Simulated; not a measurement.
## TiAl3: single-point calculation

TiAl3 (P6₃/mmc, 8 atoms in the cell), computed with DFT, PBE, plane waves, PAW, no spin polarisation.

The structure was made by a generator, so it may or may not be a known phase. Some settings of this run were made unusual or wrong on purpose.

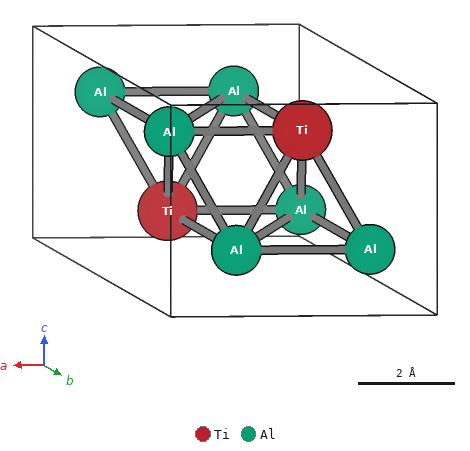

Fig. 1: The structure as given in the input (ball-and-stick view of the cell of the calculation, seen at an oblique angle). Near neighbours in the crystal (not all of them lie inside the picture): Ti has 12 Al at 2.79 to 2.86 Å; Al has 8 Al at 2.77 to 2.85 Å and 4 Ti at 2.79 to 2.86 Å.

The input
```yaml
crystal:
  lattice:
    - [5.572305136, 0.0, 0.0]
    - [-2.786152568, 4.8257578054, 0.0]
    - [0.0, 0.0, 4.7252906251]
  atoms:
    - { symbol: Ti, position: [0.6666666667, 0.3333333333, 0.25] }
    - { symbol: Ti, position: [0.3333333333, 0.6666666667, 0.75] }
    - { symbol: Al, position: [0.1659616332, 0.3319232664, 0.25] }
    - { symbol: Al, position: [0.1659616332, 0.8340383668, 0.25] }
    - { symbol: Al, position: [0.6680767336, 0.8340383668, 0.25] }
    - { symbol: Al, position: [0.3319232664, 0.1659616332, 0.75] }
    - { symbol: Al, position: [0.8340383668, 0.1659616332, 0.75] }
    - { symbol: Al, position: [0.8340383668, 0.6680767336, 0.75] }
basis:
  ecutwfc: 420
kpoints:
  mp_grid: { grid: [12, 12, 8] }
hamiltonian:
  xc: pbe
scf:
  occupations: { method: methfessel_paxton, width: 5.0 }
  max_iter: 75
output:
  forces: true
  eigenvalues: true
  stress: true
```

Run as:
```bash
dft run input.yaml --threads 1 --pin off --max-ram 2560MiB --backend cpu --events-out ev --progress --plain --runs-dir out
```

What the program printed
```
band count auto-derived: 67 (N_el = 42.0; filled up to band 21; 29 by the electrons, moments and atoms)
Engine: dft, x86_64-unknown-linux-gnu
Pseudopotentials: kind: paw
Pseudopotential: Ti, paw, valence charge 12, recommended cutoff 420 eV (normal), Ti.paw
Pseudopotential: Al, paw, valence charge 3, recommended cutoff 420 eV (normal), Al.paw
Functional definition: PBE
  parameter kappa = 0.804
  parameter beta = 0.06672455060314922
  exchange = pbe_x(kappa = kappa, mu = beta*pi^2/3)
  correlation = pbe_c(beta = beta)
Crystal: 8 atoms, lattice volume = 127.066 Å³
Basis set: ecut = 420 eV, 2451 PW (Γ), exchange–correlation on 80×80×64 points (8 copies of the dense FFT grid, shifted against one another)
Bands: 67, of which v1, the nominal top of the filled ones, is band 21 counted from 1 (20 counted from 0)
Symmetry: 24 space group operations
Space group: P63/mmc (ITA 194), of the structure as read, at distance tolerance 5.0e-5 Å
k-points: 95 of 1152
Non-local potential: Ti, projectors of the file, l = 0: 3, l = 1: 2, l = 2: 3, l = 3: 1
Non-local potential: Al, projectors of the file, l = 0: 2, l = 1: 2, l = 2: 1
PAW form: soft (Blöchl's): semilocal exchange-correlation on the pseudo side does not see the compensation charge
PAW one-centre angular grid: Ti, 590 points (default); XC on 64 Gauss nodes
PAW one-centre angular grid: Al, 110 points (default); XC on 64 Gauss nodes
Initial density: superposition of atomic densities (neutral atoms: chi_scale 0, normalization atom), corrected by the library's trained network
Initial wavefunctions: pseudopotential atomic-orbital guess
Functional: x = pbe(κ = 0.804, μ = 0.2195149727645171), c = pbe(β = 0.06672455060314922)
SCF iter   1: F=—  HF=-8228.561928 eV  |F-HF|=—  |Δ(HF+E_count)|=         —  Δρ=3.45e-2  dr2=2.49e0  ethr=1.77e-3  ⟨swp⟩=9.0  Hψ=42312  notcnv=0
preconditioner: auto → Kerker (q_TF=auto, 2.269 Å⁻¹)  [metal: Δε(μ)=0.007 eV  Ē_g=13.312 eV  σ=5.000 eV  W_gap=0.00  n_scr=26 (ndim 8)  ℏωp=16.8 eV  f_vac=0.000  D(μ)=4.74/eV (n_scr^D=26)]
SCF iter   2: F=—  HF=-8228.316804 eV  |F-HF|=—  |Δ(HF+E_count)|=   2.45e-1  S|Δr|=    0.00e0  Δρ=1.65e-2  dr2=6.23e-1  ethr=1.77e-3  ⟨swp⟩=1.0  Hψ=7410  notcnv=0
SCF iter   3: F=—  HF=-8228.233877 eV  |F-HF|=—  |Δ(HF+E_count)|=   8.29e-2  S|Δr|=    0.00e0  Δρ=1.92e-3  dr2=9.05e-3  ethr=1.48e-3  ⟨swp⟩=1.0  Hψ=6365  notcnv=0
SCF iter   4: F=—  HF=-8228.233523 eV  |F-HF|=—  |Δ(HF+E_count)|=   3.54e-4  S|Δr|=    0.00e0  Δρ=4.51e-4  dr2=1.87e-4  ethr=2.16e-5  ⟨swp⟩=1.5  Hψ=7487  notcnv=0
SCF iter   5: F=—  HF=-8228.233494 eV  |F-HF|=—  |Δ(HF+E_count)|=   2.82e-5  S|Δr|=    0.00e0  Δρ=6.87e-5  dr2=7.90e-6  ethr=4.45e-7  ⟨swp⟩=2.1  Hψ=10428  notcnv=0
SCF iter   6: F=—  HF=-8228.233547 eV  |F-HF|=—  |Δ(HF+E_count)|=   5.26e-5  S|Δr|=    0.00e0  Δρ=1.22e-5  dr2=2.67e-7  ethr=1.88e-8  ⟨swp⟩=1.3  Hψ=7209  notcnv=0
SCF iter   7: F=-8228.233547 eV  HF=-8228.233547 eV  |F-HF|=8.60e-9  |Δ(HF+E_count)|=   6.52e-8  S|Δr|=    0.00e0  Δρ=2.54e-6  dr2=1.14e-8  ethr=2.38e-10  ⟨swp⟩=7.4  Hψ=22136  notcnv=0
SCF 1 converged in 7 iterations: F = -8228.233547 eV  dr2 = 1.14e-8
  greatest PAW one-centre occupation: 0.999 electrons in one spin orbital (limit 2), on the Ti atom at site 1 (counted from 0), in its partial waves of l = 0
```

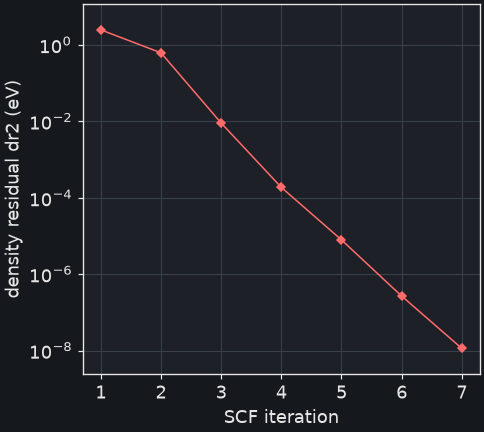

Fig. 2: Convergence of the self-consistent field: density residual dr2 against the SCF iteration. The residual falls at every step.

```
SCF converged after 7 iterations
Stability not checked: this state was not tested for a lower state beside it, because cold or Methfessel-Paxton smearing, or corrected tetrahedra, fill the levels in a way that the test cannot read (fill_not_monotonic; see scf.lower_state_search)
Free energy (F): -8228.233547 eV
Harris-Foulkes:  -8228.233547 eV  (|F-HF|=8.60e-9)
Internal energy: -8223.652280 eV  (E = F + TS)
E sigma→0 (E₀):  -8227.088230 eV
Entropy (-TS):   -4.581267 eV (-572.658 meV/atom)
Fermi energy:    9.963811 eV
--- Per-component energies (eV) ---
  E_band       = -288.050449
  E_kinetic    = 692.686593
  E_local      = -2425.565897  (includes V_loc(G=0)·N_el)
  E_nonlocal   = 85.156562
  E_hartree    = 1075.120257
  E_xc         = -435.766505
  E_vxc        = -420.820378  (∫ρ·V_xc dr)
  E_paw        = -4903.599512  (= ΣΔE_a)
  E_vpaw       = -369.754072  (= ΣTr[D̂ρ^β])
  E_aug_tail   = 0.000232  (compensation charges beyond the density's cutoff)
  E_ewald      = -2311.684009
  E_smearing   = -4.581267  (= −TS)
  E_closure    = 0.000000  (closes the sum)
  Σ components = -8228.233547   (vs F -8228.233547, Δ=0.00e0)
--- Forces (eV/Å), atoms counted from 1 ---
  atom   1  Ti     0.00000000    -0.00000000     0.00000000
  atom   2  Ti    -0.00000000     0.00000000     0.00000000
  atom   3  Al    -0.00000000    -0.00893377     0.00000000
  atom   4  Al    -0.00773687     0.00446689     0.00000000
  atom   5  Al     0.00773687     0.00446689     0.00000000
  atom   6  Al    -0.00773687    -0.00446689     0.00000000
  atom   7  Al     0.00773687    -0.00446689     0.00000000
  atom   8  Al     0.00000000     0.00893377     0.00000000
  max |Σ_I F_I| component: 4.63e-18 eV/Å
--- Stress (GPa, compression-positive) ---
        6.685946       0.000000       0.000000
        0.000000       6.685946       0.000000
        0.000000       0.000000       3.411939
  P = ⅓ Tr σ = 5.5946 GPa (55.946 kbar)
--- Band table (eV; the first three rows and the last of 95) ---
  k-point 0: bands = ["-46.0583", "-46.0562", "-22.4223", "-22.4223", "-22.4185", "-22.4083", "-22.4083", "-22.4030", "-0.5610", "4.5265", "4.8555", "4.8555", "5.2882", "5.9495", "5.9495", "5.9666", "7.6660", "9.0808", "9.0808", "9.5112", "9.5112", "10.0399", "10.0399", "10.8665", "11.2318", "11.2318", "12.5815", "12.7183", "13.5758", "13.5758", "13.5974", "13.5974", "13.7310", "14.3828", "14.3828", "14.4734", "15.8387", "16.1375", "16.5628", "16.5628", "18.6474", "18.6474", "19.5535", "19.5535", "21.7059", "21.8072", "22.2256", "22.2256", "22.6512", "22.8331", "22.8331", "24.1539", "24.1539", "24.2157", "24.3435", "24.3435", "25.1198", "25.6791", "26.1698", "26.5370", "26.5865", "26.5865", "26.6886", "26.6886", "28.0350", "28.0350", "28.5145"]
  k-point 1: bands = ["-46.0582", "-46.0563", "-22.4217", "-22.4217", "-22.4183", "-22.4088", "-22.4088", "-22.4041", "-0.4544", "3.9797", "4.9400", "4.9400", "5.3858", "5.9995", "5.9995", "6.1089", "8.2153", "8.7961", "8.7961", "8.8762", "8.8762", "10.5279", "10.5279", "10.9129", "11.4251", "11.4251", "11.7115", "12.8654", "12.9305", "13.5055", "13.5055", "13.6462", "13.6462", "14.8534", "14.8534", "15.4070", "16.2247", "16.4956", "16.4956", "16.6941", "18.9335", "18.9335", "19.5870", "19.5870", "20.4344", "21.7086", "22.0367", "22.0367", "22.4984", "22.4984", "23.2533", "23.6376", "23.9128", "23.9128", "24.2981", "24.2981", "24.3495", "25.9110", "25.9110", "26.1589", "26.6006", "27.0616", "27.0616", "27.5824", "28.0121", "28.0121", "28.2196"]
  k-point 2: bands = ["-46.0580", "-46.0565", "-22.4201", "-22.4201", "-22.4177", "-22.4102", "-22.4102", "-22.4067", "-0.1371", "2.9736", "5.1896", "5.1896", "5.6682", "6.1378", "6.1378", "6.3976", "8.0288", "8.0288", "8.2227", "8.2227", "9.0483", "10.9987", "11.0166", "11.0166", "11.0496", "11.5751", "11.6815", "11.6815", "12.9959", "13.4741", "13.4741", "13.7939", "13.7939", "15.9333", "15.9333", "16.4864", "16.5838", "16.5838", "17.1518", "17.6851", "19.2908", "19.5503", "19.5503", "19.6393", "19.6393", "20.0267", "21.3146", "21.3146", "21.7959", "21.7959", "22.7118", "23.5640", "23.5640", "23.8517", "23.8517", "24.3580", "24.9190", "25.3063", "25.3063", "26.1102", "26.1780", "26.1780", "26.7746", "26.8183", "27.2653", "27.2653", "28.5346"]
  k-point 94: bands = ["-46.0572", "-46.0572", "-22.4249", "-22.4249", "-22.4158", "-22.4158", "-22.4044", "-22.4044", "2.5212", "2.5212", "3.1441", "3.1441", "3.9580", "3.9580", "7.9228", "7.9228", "8.1148", "8.1148", "9.8031", "9.8031", "10.3800", "10.3800", "11.1354", "11.1354", "11.7232", "11.7232", "12.3609", "12.3609", "12.7510", "12.7510", "14.9823", "14.9823", "15.0358", "15.0358", "15.3549", "15.3549", "16.7939", "16.7939", "17.1599", "17.1599", "17.7123", "17.7123", "18.1736", "18.1736", "18.2403", "18.2403", "19.9035", "19.9035", "22.1873", "22.1873", "22.7147", "22.7147", "23.8103", "23.8103", "25.0955", "25.0955", "25.7692", "25.7692", "25.9617", "25.9617", "26.7894", "26.7894", "27.1341", "27.1341", "28.2264", "28.2264", "28.5502"]
```

Outcome

```json
{"quantity": "outcome", "value": "converged"}
{"quantity": "space group (tolerance 0.01 Å)", "value": "P6₃/mmc (194)"}
{"quantity": "electrons treated", "value": "42"}
{"quantity": "free energy", "value": "−8228.2335 eV"}
{"quantity": "Fermi energy", "value": "9.964 eV"}
{"quantity": "gap on the k-point mesh", "value": "none (metallic)"}
{"quantity": "pressure", "value": "5.59 GPa"}
{"quantity": "largest force (length of the vector)", "value": "0.009 eV/Å"}
{"quantity": "hardware", "value": "1 thread of AMD EPYC (Zen 5), 192 GiB of memory available, shared host"}
{"quantity": "wall time", "value": "14 s"}
{"quantity": "peak memory", "value": "0.83 GiB"}
```

This input holds a deliberate fault: a smearing of electronvolts (`scf.occupations`). So wide a smearing fills empty bands and washes out gaps and moments. The program still converged, but the numbers can't be taken as results for the intended system.
